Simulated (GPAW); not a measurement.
# The O K edge of CsH₃O₂ by site

CsH₃O₂, orthorhombic, space group Amm2 (No. 38), with a = 4.250 Å, b = 4.425 Å and c = 8.047 Å. GPAW gave the spectrum, with LDA and dipole transitions into the empty bands. One of the 18 atoms of the repeated cell carries a full core hole. Each line is drawn as a Gaussian of 0.9 eV full width that widens to 3.5 eV at 25 eV.

Each curve counts energy from its own lowest empty level and is scaled to a mean of 1 over the first 20 eV.

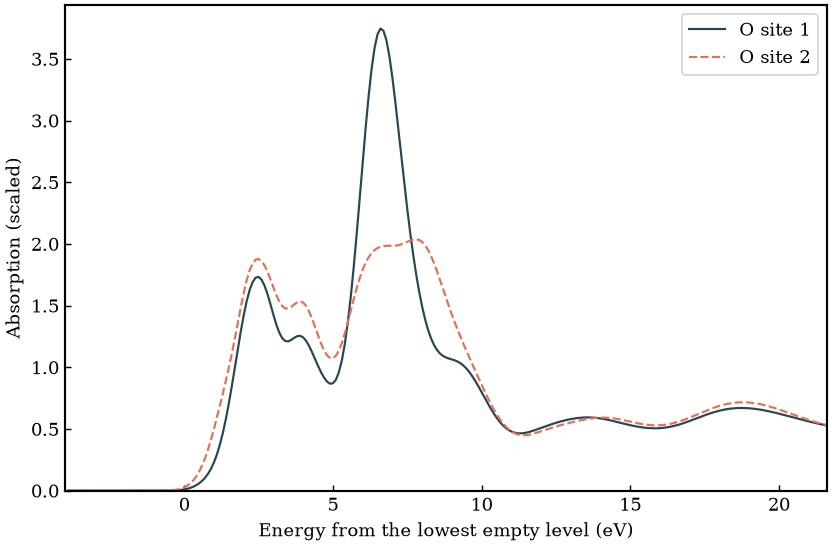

```
site  nearest neighbours  strongest maximum (eV)
 O 1     two H at 1.02 Å                     6.6
 O 2     one H at 0.97 Å                     7.8
```

The computed threshold of site 2 lies 1.09 eV below that of site 1; on a photon-energy axis the curves would be shifted by as much. The crystal has two inequivalent O sites, all shown here. With holes 6.1 Å apart the shape may not be converged with the size of the cell. The structure is taken as given: this run doesn't tell whether it is the form that the compound takes at room conditions.

Wall times of the underlying runs (GPAW, LDA, CsH3O2, cutoff 500 eV), all on 4 MPI ranks of Arm Neoverse V2, shared host:

| run | atoms | k-mesh | spectrum's k-mesh | empty bands | core hole | runs | wall time |
| --- | --- | --- | --- | --- | --- | --- | --- |
| SCF | 6 | 6×7×7 | – | – | – | 1 | 10 s |
| core-level spectrum | 18 | 3×3×3 | 4×4×4 | 138 | FCH | 2 | 4.2 to 4.6 min each |
